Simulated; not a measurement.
# SrB2N4: from a guess to a relaxed structure, part 4 of 4

Where does this trial cell of SrB2N4 go when cell and atoms are let free?

DFT PBE, scalar-relativistic, plane waves, PAW. The steps go on from the part before.

**7. Changing settings: basis.precision f64, eigensolver.kind davidson**

input.yaml

```yaml
crystal:
  lattice:
    - [-2.6651824763, 2.6651824763, 4.6174921329]
    - [2.6651824763, -2.6651824763, 4.6174921329]
    - [2.6651824763, 2.6651824763, -4.6174921329]
  atoms:
    - { symbol: Sr, position: [0.0, 0.0, 0.0] }
    - { symbol: B, position: [0.412874285, 0.412874285, 0.0] }
    - { symbol: B, position: [0.587125715, 0.587125715, 0.0] }
    - { symbol: "N", position: [0.0, 0.5, 0.5], spin: 1.98 }
    - { symbol: "N", position: [0.5, 0.0, 0.5], spin: 1.98 }
    - { symbol: "N", position: [0.2724718087, 0.2724718087, 0.0], spin: 0.43 }
    - { symbol: "N", position: [0.7275281913, 0.7275281913, 0.0], spin: 0.43 }
basis:
  ecutwfc: 420
  precision: f64
kpoints:
  mp_grid: { grid: [12, 12, 12] }
hamiltonian:
  xc: pbe
scf:
  occupations: { method: gaussian, width: 0.1 }
  eigensolver: { kind: davidson }
output:
  forces: true
  eigenvalues: true
  stress: true
magnetization:
  spin_polarized: true
```

On the command line:

```
$ dft run input.yaml --threads 1 --pin off --max-ram 2560MiB --backend cpu --events-out ev --progress --plain --runs-dir out
```

Log:

```text
Warning: RAYON_NUM_THREADS=1 ignored (pool sized by the plan → 1); use --threads N
Engine: dft, x86_64-unknown-linux-gnu
Pseudopotentials: kind: paw
Pseudopotential: Sr, paw, valence charge 10, recommended cutoff 420 eV (normal), Sr.paw
Pseudopotential: B, paw, valence charge 3, recommended cutoff 420 eV (normal), B.paw
Pseudopotential: N, paw, valence charge 5, recommended cutoff 420 eV (normal), N.paw
Functional definition: PBE
  parameter kappa = 0.804
  parameter beta = 0.06672455060314922
  exchange = pbe_x(kappa = kappa, mu = beta*pi^2/3)
  correlation = pbe_c(beta = beta)
Crystal: 7 atoms, lattice volume = 131.196 Å³
Basis set: ecut = 420 eV, 2519 PW (Γ), exchange–correlation on 80×80×80 points (8 copies of the dense FFT grid, shifted against one another)
Bands: 28, of which v1, the nominal top of the filled ones, is band 18 counted from 1 (17 counted from 0)
Symmetry: 16 space group operations
Space group: I4/mmm (ITA 139), of the structure as read, at distance tolerance 5.1e-5 Å
Magnetic group: BNS 139.531 (UNI 1191), of the structure as read, at distance tolerance 5.1e-5 Å
k-points: 163 of 1728
Non-local potential: Sr, projectors of the file, l = 0: 3, l = 1: 2, l = 2: 2
Non-local potential: B, projectors of the file, l = 0: 2, l = 1: 2, l = 2: 1
Non-local potential: N, projectors of the file, l = 0: 2, l = 1: 2, l = 2: 1
PAW form: soft (Blöchl's): semilocal exchange-correlation on the pseudo side does not see the compensation charge
PAW one-centre angular grid: Sr, 110 points (default); XC on 64 Gauss nodes
PAW one-centre angular grid: B, 110 points (default); XC on 64 Gauss nodes
PAW one-centre angular grid: N, 110 points (default); XC on 64 Gauss nodes
Initial density: superposition of atomic densities (chi_scale 0.1, normalization cell, long waves kept (reshape's long-wave potential 0.01 eV rms))
Starting moments: Σ|m| = 4.82 μB on 4 of 7 sites
Initial wavefunctions: pseudopotential atomic-orbital guess
Functional: x = pbe(κ = 0.804, μ = 0.2195149727645171), c = pbe(β = 0.06672455060314922)
iter 1 solved again at ethr=5.04e-2 eV; its pass at ethr=1.00e-1 eV (dr2=1.81e1 eV) is discarded
SCF iter   1: F=—  HF=-5387.682276 eV  |F-HF|=—  |Δ(HF+E_count)|=         —  Δρ=5.90e-2 (↑3.91e-2 ↓5.90e-2)  dr2=1.82e1  dr2_m=3.70e-1  M=5.889 μB ∫|m|=5.981 μB  β_m=0.30  ethr=5.04e-2  ⟨swp⟩=2.3  Hψ=49574  notcnv=0
preconditioner: auto → Kerker (q_TF=auto, 2.199 Å⁻¹)  [metal: Δε(μ)=0.003 eV  Ē_g=12.356 eV  σ=0.100 eV  W_gap=0.01  n_scr=22 (ndim 8)  ℏωp=18.9 eV  f_vac=0.009  D(μ)=2.04/eV (n_scr^D=14)]
spin=Collinear: Kerker preconditioning applied to the charge; magnetization (m = ρ↑ − ρ↓) channel mixes plain (no charge-response kernel on spin).
SCF iter   2: F=—  HF=-5384.654879 eV  |F-HF|=—  |Δ(HF+E_count)|=    3.03e0  Δρ=3.68e-2 (↑2.67e-2 ↓3.68e-2)  dr2=6.42e0  dr2_m=2.79e-1  M=5.869 μB ∫|m|=5.971 μB  β_m=0.30  ethr=5.04e-2  ⟨swp⟩=2.1  Hψ=18312  notcnv=0  defer=4
SCF iter   3: F=—  HF=-5383.649970 eV  |F-HF|=—  |Δ(HF+E_count)|=    1.00e0  Δρ=3.97e-2 (↑2.49e-2 ↓3.97e-2)  dr2=6.40e0  dr2_m=1.82e-1  M=5.051 μB ∫|m|=5.119 μB  β_m=0.30  ethr=1.78e-2  ⟨swp⟩=4.3  Hψ=21663  notcnv=0  defer=156
SCF iter   4: F=—  HF=-5383.869167 eV  |F-HF|=—  |Δ(HF+E_count)|=   2.19e-1  Δρ=3.13e-2 (↑1.73e-2 ↓3.13e-2)  dr2=4.86e0  dr2_m=2.16e-1  M=5.964 μB ∫|m|=6.084 μB  β_m=0.30  ethr=1.78e-2  ⟨swp⟩=3.0  Hψ=18728  notcnv=0  defer=27
iter 5 solved again at ethr=5.05e-4 eV; its pass at ethr=1.35e-2 eV (dr2=1.82e-1 eV) is discarded
SCF iter   5: F=—  HF=-5382.929729 eV  |F-HF|=—  |Δ(HF+E_count)|=   9.39e-1  Δρ=1.13e-2 (↑1.13e-2 ↓8.47e-3)  dr2=1.94e-1  dr2_m=9.07e-2  M=5.976 μB ∫|m|=6.020 μB  β_m=1.00  ethr=5.05e-4  ⟨swp⟩=5.1  Hψ=42019  notcnv=0  defer=214
SCF iter   6: F=—  HF=-5383.126886 eV  |F-HF|=—  |Δ(HF+E_count)|=   1.97e-1  Δρ=2.26e-2 (↑6.67e-3 ↓2.26e-2)  dr2=1.85e0  dr2_m=9.59e-2  M=5.999 μB ∫|m|=6.071 μB  β_m=0.30  ethr=5.05e-4  ⟨swp⟩=4.3  Hψ=25202  notcnv=0  defer=63
SCF iter   7: F=—  HF=-5382.971950 eV  |F-HF|=—  |Δ(HF+E_count)|=   1.55e-1  Δρ=3.08e-3 (↑2.31e-3 ↓3.08e-3)  dr2=3.37e-2  dr2_m=4.98e-3  M=6.000 μB ∫|m|=6.100 μB  β_m=1.00  ethr=5.05e-4  ⟨swp⟩=4.8  Hψ=25418  notcnv=0  defer=102
SCF iter   8: F=—  HF=-5382.982681 eV  |F-HF|=—  |Δ(HF+E_count)|=   1.07e-2  Δρ=3.20e-3 (↑1.45e-3 ↓3.20e-3)  dr2=2.14e-2  dr2_m=3.44e-3  M=6.000 μB ∫|m|=6.138 μB  β_m=0.30  ethr=9.36e-5  ⟨swp⟩=3.3  Hψ=17093  notcnv=0  defer=22
SCF iter   9: F=—  HF=-5382.988060 eV  |F-HF|=—  |Δ(HF+E_count)|=   5.38e-3  Δρ=1.41e-3 (↑1.41e-3 ↓6.95e-4)  dr2=5.93e-3  dr2_m=6.63e-4  M=6.000 μB ∫|m|=6.131 μB  β_m=1.00  ethr=5.94e-5  ⟨swp⟩=2.6  Hψ=16615  notcnv=0  defer=13
SCF iter  10: F=—  HF=-5382.991540 eV  |F-HF|=—  |Δ(HF+E_count)|=   3.48e-3  Δρ=9.05e-4 (↑9.05e-4 ↓5.93e-4)  dr2=3.93e-3  dr2_m=1.90e-4  M=6.000 μB ∫|m|=6.141 μB  β_m=1.00  ethr=1.65e-5  ⟨swp⟩=2.6  Hψ=16676  notcnv=0  defer=14
SCF iter  11: F=—  HF=-5382.992937 eV  |F-HF|=—  |Δ(HF+E_count)|=   1.40e-3  Δρ=1.08e-3 (↑4.38e-4 ↓1.08e-3)  dr2=1.25e-3  dr2_m=6.36e-4  M=6.000 μB ∫|m|=6.151 μB  β_m=0.30  ethr=1.09e-5  ⟨swp⟩=2.5  Hψ=15809  notcnv=0  defer=20
SCF iter  12: F=—  HF=-5382.993765 eV  |F-HF|=—  |Δ(HF+E_count)|=   8.28e-4  Δρ=5.59e-4 (↑3.87e-4 ↓5.59e-4)  dr2=2.23e-4  dr2_m=2.44e-4  M=6.000 μB ∫|m|=6.150 μB  β_m=0.30  ethr=3.47e-6  ⟨swp⟩=2.5  Hψ=15668  notcnv=0  defer=10
SCF iter  13: F=—  HF=-5382.994104 eV  |F-HF|=—  |Δ(HF+E_count)|=   3.39e-4  Δρ=4.88e-4 (↑2.93e-4 ↓4.88e-4)  dr2=2.02e-4  dr2_m=1.75e-4  M=6.000 μB ∫|m|=6.151 μB  β_m=0.30  ethr=6.19e-7  ⟨swp⟩=2.6  Hψ=15659  notcnv=0  defer=4
SCF iter  14: F=—  HF=-5382.994284 eV  |F-HF|=—  |Δ(HF+E_count)|=   1.80e-4  Δρ=2.77e-4 (↑2.77e-4 ↓1.42e-4)  dr2=6.67e-5  dr2_m=4.42e-5  M=6.000 μB ∫|m|=6.150 μB  β_m=0.30  ethr=5.60e-7  ⟨swp⟩=3.0  Hψ=16112  notcnv=0  defer=3
SCF iter  15: F=—  HF=-5382.994369 eV  |F-HF|=—  |Δ(HF+E_count)|=   8.54e-5  Δρ=2.26e-4 (↑2.26e-4 ↓1.10e-4)  dr2=4.65e-5  dr2_m=3.04e-5  M=6.000 μB ∫|m|=6.151 μB  β_m=0.30  ethr=1.85e-7  ⟨swp⟩=2.3  Hψ=15328  notcnv=0  defer=1
Mixer restart at iter 15: flushing history
spin-set hold released at iteration 15 (site moments contracting): the magnetisation degrees of freedom join the quasi-Newton model from the next iteration; the mixer history was flushed
SCF iter  16: F=—  HF=-5382.994452 eV  |F-HF|=—  |Δ(HF+E_count)|=   8.26e-5  Δρ=2.36e-4 (↑1.55e-4 ↓2.36e-4)  dr2=2.74e-5  dr2_m=4.50e-5  M=6.000 μB ∫|m|=6.152 μB  β_m=0.53  ethr=1.29e-7  ⟨swp⟩=2.3  Hψ=15313  notcnv=0  defer=1
SCF iter  17: F=—  HF=-5382.994506 eV  |F-HF|=—  |Δ(HF+E_count)|=   5.37e-5  Δρ=1.62e-4 (↑1.02e-4 ↓1.62e-4)  dr2=1.89e-5  dr2_m=1.99e-5  M=6.000 μB ∫|m|=6.152 μB  β_m=0.76  ethr=7.60e-8  ⟨swp⟩=3.0  Hψ=16688  notcnv=0  defer=1
SCF iter  18: F=—  HF=-5382.994536 eV  |F-HF|=—  |Δ(HF+E_count)|=   3.01e-5  Δρ=1.01e-4 (↑2.12e-5 ↓1.01e-4)  dr2=3.96e-5  dr2_m=2.60e-6  M=6.000 μB ∫|m|=6.153 μB  β_m=0.86  ethr=5.25e-8  ⟨swp⟩=3.5  Hψ=19617  notcnv=0  defer=1
SCF iter  19: F=—  HF=-5382.994532 eV  |F-HF|=—  |Δ(HF+E_count)|=   3.27e-6  Δρ=1.08e-5 (↑1.08e-5 ↓1.06e-5)  dr2=8.37e-7  dr2_m=4.56e-8  M=6.000 μB ∫|m|=6.153 μB  β_m=0.93  ethr=5.25e-8  ⟨swp⟩=2.0  Hψ=15157  notcnv=0  defer=3
SCF iter  20: F=—  HF=-5382.994532 eV  |F-HF|=—  |Δ(HF+E_count)|=   1.10e-7  Δρ=5.89e-6 (↑5.89e-6 ↓4.23e-6)  dr2=1.73e-7  dr2_m=7.38e-9  M=6.000 μB ∫|m|=6.153 μB  β_m=0.97  ethr=2.32e-9  ⟨swp⟩=3.1  Hψ=17421  notcnv=0
SCF iter  21: F=-5382.994532 eV  HF=-5382.994532 eV  |F-HF|=1.39e-9  |Δ(HF+E_count)|=   2.19e-8  Δρ=2.26e-6 (↑1.22e-6 ↓2.26e-6)  dr2=2.77e-8  dr2_m=1.11e-9  M=6.000 μB ∫|m|=6.153 μB  ethr=4.80e-10  ⟨swp⟩=3.5  Hψ=17502  notcnv=0
SCF 1 converged in 21 iterations: F = -5382.994532 eV  dr2 = 2.77e-8
  Residual-converged pass: ⟨swp⟩=3.0  Hψ=19380  notcnv=0  max |occ|·‖R‖ = 6.7e-6 eV (tolerance 6.7e-6 eV)  dr2=2.78e-8  dr2_m=1.07e-9  dr2_onsite=5.59e-10  max |Δocc| = 5.1e-9
the search or the solves at the SCF's close seem to have found levels that the self-consistency loop had missed (the run counts 8). By its estimate they hold under 1e-12 electrons; where the run keeps them, the occupations were computed again with them
SCF converged after 21 iterations
Magnetization: 6.0000 μB (21.0000 up, 15.0000 down)
Absolute magnetization: 6.1536 μB (∫|ρ↑−ρ↓|, with the PAW one-centre terms)
Spin contamination: 0.0483 ħ² per cell (⟨S²⟩ above its minimum at these occupations)
Per-site moments (μB) at R_I (Å): [(0.0401880414902758, 1.037962557315159), (0.005192862970031933, 0.5348535470478162), (0.005192862970031983, 0.5348535470478165), (2.1597236715529364, 1.09938777147375), (2.1597236715529355, 1.09938777147375), (0.2567204757011671, 0.5348535470478162), (0.2567204757011673, 0.5348535470478165)]
Free energy (F): -5382.994532 eV
Harris-Foulkes:  -5382.994532 eV  (|F-HF|=1.39e-9)
Internal energy: -5382.973919 eV  (E = F + TS)
E sigma→0 (E₀):  -5382.984226 eV
Entropy (-TS):   -0.020613 eV (-2.945 meV/atom)
Fermi energy:    1.343628 eV
--- Per-component energies (eV) ---
  E_band       = -250.002179
  E_kinetic    = 832.592799
  E_local      = -1946.767473  (includes V_loc(G=0)·N_el)
  E_nonlocal   = 419.265769
  E_hartree    = 546.343353
  E_xc         = -465.684705
  E_vxc        = -526.412686  (∫ρ·V_xc dr)
  E_paw        = -3359.519364  (= ΣΔE_a)
  E_vpaw       = -121.371118  (= ΣTr[D̂ρ^β])
  E_aug_tail   = 0.000341  (compensation charges beyond the density's cutoff)
  E_ewald      = -1409.204641
  E_smearing   = -0.020613  (= −TS)
  E_closure    = -0.000000  (closes the sum)
  Σ components = -5382.994532   (vs F -5382.994532, Δ=0.00e0)
--- Forces (eV/Å), atoms counted from 1 ---
  atom   1  Sr    -0.00000000    -0.00000000     0.00000000
  atom   2  B      0.00000000     0.00000000     0.00290895
  atom   3  B      0.00000000    -0.00000000    -0.00290895
  atom   4  N      0.00000000     0.00000000    -0.00000000
  atom   5  N      0.00000000     0.00000000    -0.00000000
  atom   6  N      0.00000000    -0.00000000    -0.00270254
  atom   7  N      0.00000000    -0.00000000     0.00270254
  max |Σ_I F_I| component: 9.54e-18 eV/Å
--- Stress (GPa, compression-positive) ---
        0.018305       0.000000       0.000000
        0.000000       0.018305       0.000000
        0.000000       0.000000      -0.000534
  P = ⅓ Tr σ = 0.0120 GPa (0.120 kbar)
--- Band table (eV; the first three rows and the last of 326) ---
  k-point 0 ↑: bands = ["-31.7168", "-13.9221", "-13.9221", "-13.7927", "-12.7652", "-12.3705", "-11.9556", "-11.8173", "-3.9613", "-1.8425", "-1.8425", "-1.2385", "-1.1164", "-0.7369", "-0.7069", "-0.7069", "-0.2873", "0.0777", "0.0777", "0.9403", "0.9403", "6.4352", "6.4352", "7.0469", "7.4754", "8.3995", "8.3995", "9.3151"]
  k-point 1 ↑: bands = ["-31.7167", "-13.9634", "-13.9566", "-13.7940", "-12.7039", "-12.3253", "-11.9529", "-11.8188", "-4.0405", "-1.7903", "-1.7551", "-1.2290", "-1.1266", "-0.8134", "-0.7641", "-0.7548", "-0.3069", "0.1279", "0.1508", "0.8865", "0.9151", "6.3444", "6.3635", "7.2066", "7.6167", "8.3558", "8.4279", "9.4261"]
  k-point 2 ↑: bands = ["-31.7164", "-14.0594", "-14.0427", "-13.7976", "-12.5550", "-12.2100", "-11.9438", "-11.8228", "-4.2322", "-1.6400", "-1.5452", "-1.1987", "-1.1720", "-0.9784", "-0.8868", "-0.8810", "-0.3639", "0.2661", "0.3053", "0.7419", "0.8368", "6.1632", "6.1718", "7.5650", "8.0244", "8.2532", "8.5053", "9.7362"]
  k-point 162 ↓: bands = ["-31.6748", "-13.8432", "-13.8432", "-13.7574", "-11.4033", "-11.1941", "-9.1110", "-8.8532", "-3.7796", "-0.7561", "-0.6969", "-0.6969", "-0.4599", "1.5625", "1.5625", "2.3050", "2.3556", "2.3556", "2.8123", "2.8123", "2.9895", "7.3291", "7.3291", "7.4097", "7.6084", "7.6084", "9.4876", "9.5165"]
```

Run time: 68 s. Hardware: 1 thread of INTEL XEON PLATINUM 8581C at 2.30GHz (Emerald Rapids), shared host; peak memory 0.87 GiB.

| run | ending | energy change | pressure (GPa) | gap (eV) | abs. moment (μB) | force (eV/Å) | cycles | time |
| --- | --- | --- | --- | --- | --- | --- | --- | --- |
| step 6 | converged | 0 | 0.0 | 0.00 | 6.15 | 0.00 | - | 9.5 min |
| variant | converged | 0.0 meV/atom | 0.0 | 0.00 | 6.15 | 0.00 | 21 | 68 s |

With the changed arithmetic precision and solver the energy agrees within 0.5 meV/atom.

**8. Relaxing again on a mesh for the new cell**

input.yaml

```yaml
crystal:
  lattice:
    - [-2.6651824763, 2.6651824763, 4.6174921329]
    - [2.6651824763, -2.6651824763, 4.6174921329]
    - [2.6651824763, 2.6651824763, -4.6174921329]
  atoms:
    - { symbol: Sr, position: [0.0, 0.0, 0.0] }
    - { symbol: B, position: [0.412874285, 0.412874285, 0.0] }
    - { symbol: B, position: [0.587125715, 0.587125715, 0.0] }
    - { symbol: "N", position: [0.0, 0.5, 0.5], spin: 2.38 }
    - { symbol: "N", position: [0.5, 0.0, 0.5], spin: 2.38 }
    - { symbol: "N", position: [0.2724718087, 0.2724718087, 0.0], spin: 0.28 }
    - { symbol: "N", position: [0.7275281913, 0.7275281913, 0.0], spin: 0.28 }
basis:
  ecutwfc: 420
kpoints:
  mp_grid: { grid: [10, 10, 10] }
hamiltonian:
  xc: pbe
scf:
  occupations: { method: gaussian, width: 0.1 }
output:
  forces: true
  stress: true
  eigenvalues: true
  populations: true
  write_density: true
  write_potential: true
  elf: true
  volumetric_format: npy
magnetization:
  spin_polarized: true
relax:
  adjacent_minimum: "off"
  f_tol: 0.01
  max_steps: 80
  cell: { stress_tol: 0.05 }
```

On the command line:

```
$ dft run input.yaml --threads 1 --pin off --max-ram 2560MiB --backend cpu --events-out ev --progress --plain --runs-dir out
```

Log, shortened:

```text
Warning: RAYON_NUM_THREADS=1 ignored (pool sized by the plan → 1); use --threads N
[...]
Pseudopotentials: kind: paw
Pseudopotential: Sr, paw, valence charge 10, recommended cutoff 420 eV (normal), Sr.paw
Pseudopotential: B, paw, valence charge 3, recommended cutoff 420 eV (normal), B.paw
Pseudopotential: N, paw, valence charge 5, recommended cutoff 420 eV (normal), N.paw
Functional definition: PBE
[...]
Crystal: 7 atoms, lattice volume = 131.196 Å³
[...]
    - { symbol: N, position: [0.5, 0.0, 0.5] }
    - { symbol: N, position: [0.27247180870000004, 0.27247180870000004, 0.0] }
    - { symbol: N, position: [0.7275281913000001, 0.7275281913000001, 0.0] }
--- Löwdin populations: 7 sites ---
  site symbol       q [e]    m [muB]
     0     Sr      8.2659     0.0039
     1      B      2.9856    -0.0758
     2      B      2.9856    -0.0758
     3      N      5.2820     2.4551
     4      N      5.2820     2.4551
     5      N      5.4626     0.6141
     6      N      5.4626     0.6141
  spilling = 0.007605 (of n_electrons = 36.000000)
```

Wall time 65 s (1 thread of INTEL XEON PLATINUM 8581C at 2.30GHz (Emerald Rapids), shared host); peak memory 0.84 GiB.

Step by step:

```
step  E - E(step 1) (eV/cell)  largest force component (eV/Å)  pressure (GPa)  volume (Å³)
   1                   0.0000                          0.0035            0.01       131.20
   2                   0.0000                          0.0035            0.01       131.20
```

Step 1 is the start. Step 2 repeats the geometry before it on a plane-wave basis chosen anew for that cell, so its energy need not be comparable with the rows above.

Lengths and angles in the start's conventional setting:

|  | before | after | change |
| --- | --- | --- | --- |
| a (Å) | 5.330 | 5.330 | 0.0 % |
| b (Å) | 5.330 | 5.330 | 0.0 % |
| c (Å) | 9.235 | 9.235 | 0.0 % |
| volume (Å³/atom) | 18.74 | 18.74 | 0.0 % |
| shortest distance (Å) | 1.297 | 1.297 | 0.0 % |
| space group (0.01 Å) | I4/mmm | I4/mmm | same |

Forces and stress were held to the start's 16 operations: a distortion of lower symmetry was not tested.

By site:

| atom | moment in the atom's sphere (μB) | Löwdin electrons |
| --- | --- | --- |
| Sr1 | 0.04 | 8.27 |
| B2 | 0.01 | 2.99 |
| B3 | 0.01 | 2.99 |
| N4 | 2.16 | 5.28 |
| N5 | 2.16 | 5.28 |
| N6 | 0.26 | 5.46 |
| N7 | 0.26 | 5.46 |

The Löwdin counts miss 0.27 of the 36 electrons, which the atomic orbitals do not span, so they are no charges.

The maps below are laid out on this run's own conventional cell (a, b, c = 5.330, 5.330, 9.235 Å).

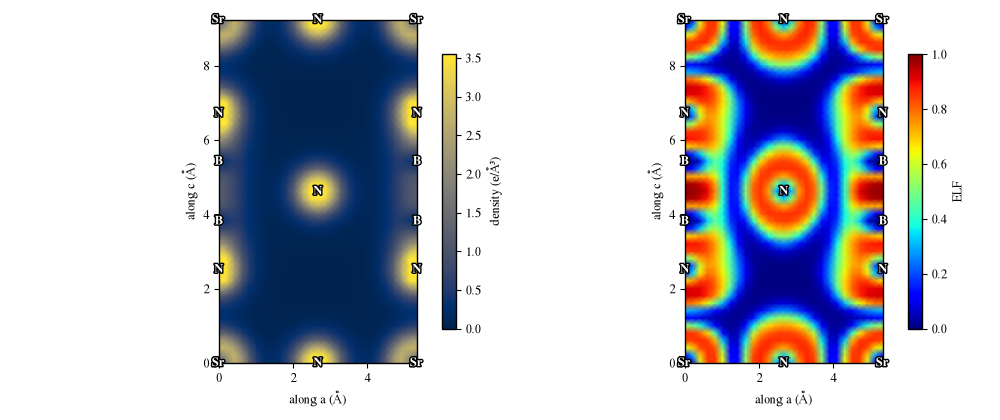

Density (left) and ELF (right) in a lattice plane of the grid's cell (edges 5.33 and 9.23 Å, at 0.000 of the third edge), which holds Sr and B and N. Only atoms in the plane are labelled; the density scale stops at 3.55 e/Å³. Both are smooth fields of the valence electrons: close to the nuclei they are not physical.

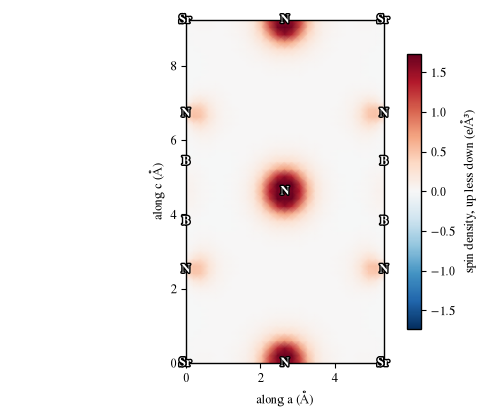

Spin density in a lattice plane of the grid's cell (edges 5.33 and 9.23 Å, at 0.000 of the third edge), which holds Sr and B and N.

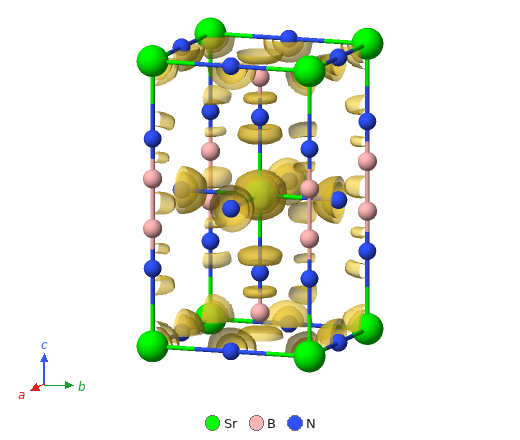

Surface of ELF = 0.85, drawn in one cell.

Outside the cores ELF peaks at 0.98 on the B–B line, 0.8 Å from B; 0.93 in the shell around N, 0.7 Å from N; 0.89 on the B–N line, 0.6 Å from B.

**9. The same system, input altered**

input.yaml, as its differences from that of step 8:

```diff
@@ -21,13 +21,10 @@
   occupations: { method: gaussian, width: 0.1 }
+  max_iter: 50
 output:
   forces: true
+  eigenvalues: true
   stress: true
-  eigenvalues: true
-  populations: true
-  write_density: true
-  write_potential: true
-  elf: true
-  volumetric_format: npy
 magnetization:
   spin_polarized: true
+  initial_magnetization: 40
 relax:
```

On the command line:

```
$ dft run input.yaml --threads 1 --pin off --max-ram 2560MiB --backend cpu --events-out ev --progress --plain --runs-dir out
```

Log, shortened:

```text
Warning: RAYON_NUM_THREADS=1 ignored (pool sized by the plan → 1); use --threads N
[...]
Pseudopotentials: kind: paw
Pseudopotential: Sr, paw, valence charge 10, recommended cutoff 420 eV (normal), Sr.paw
Pseudopotential: B, paw, valence charge 3, recommended cutoff 420 eV (normal), B.paw
Pseudopotential: N, paw, valence charge 5, recommended cutoff 420 eV (normal), N.paw
Functional definition: PBE
[...]
Crystal: 7 atoms, lattice volume = 131.196 Å³
[...]
    - [-2.6651824763, 2.6651824763, 4.6174921329]
    - [2.6651824763, -2.6651824763, 4.6174921329]
    - [2.6651824763, 2.6651824763, -4.6174921329]
  atoms:
    - { symbol: Sr, position: [0.0, 0.0, 0.0] }
    - { symbol: B, position: [0.412874285, 0.412874285, 0.0] }
    - { symbol: B, position: [0.587125715, 0.587125715, 0.0] }
    - { symbol: N, position: [0.0, 0.5, 0.5] }
    - { symbol: N, position: [0.5, 0.0, 0.5] }
    - { symbol: N, position: [0.27247180870000004, 0.27247180870000004, 0.0] }
    - { symbol: N, position: [0.7275281913000001, 0.7275281913000001, 0.0] }
```

Wall time 82 s (1 thread of INTEL XEON PLATINUM 8581C at 2.30GHz (Emerald Rapids), shared host); peak memory 1 GiB.

**10. A look at that input**

This run ends as converged. Convergence says nothing about whether the input makes sense.

Look at the input: magnetization.initial_magnetization is 40. The risk: unphysical spin. No harm here: the energy lies within 1 meV an atom of the sound run's.

To undo it: delete magnetization.initial_magnetization (the default then holds).

| run | ending | energy change | pressure (GPa) | gap (eV) | abs. moment (μB) | force (eV/Å) | cycles | time |
| --- | --- | --- | --- | --- | --- | --- | --- | --- |
| step 8 | converged | 0 | 0.0 | 0.00 | 6.15 | 0.00 | - | 65 s |
| altered | converged | 0.0 meV/atom | 0.0 | 0.00 | 6.15 | 0.00 | - | 82 s |

The changed input (spin start) leaves the energy the same to the digits printed.

**11. What came out**

The summary covers parts 1 to 4. Changes of volume or cell count from the first structure of part 1.

| quantity | value |
| --- | --- |
| symmetry at the end (tolerance 0.05 Å) | space group I4/mmm (No. 139) |
| conventional cell | a = 5.330 Å, b = 5.330 Å, c = 9.235 Å, α = 90.00°, β = 90.00°, γ = 90.00° |
| volume | 18.74 Å³/atom |
| energy over the elements (uncorrected; H, N, O, F and Cl as molecules) | +1.30 eV/atom |
| gap on the mesh | none (metal) |
| total moment | 6.00 μB/cell |

What this shows: The space group I4/mmm (No. 139) is kept, and the volume per atom grows by 67.1 % from the first guess. The formation energy is positive, so the separate elements lie lower. No finished test with a distortion of lower symmetry is shown, so the end may be a saddle point. Other magnetic orders were not searched.
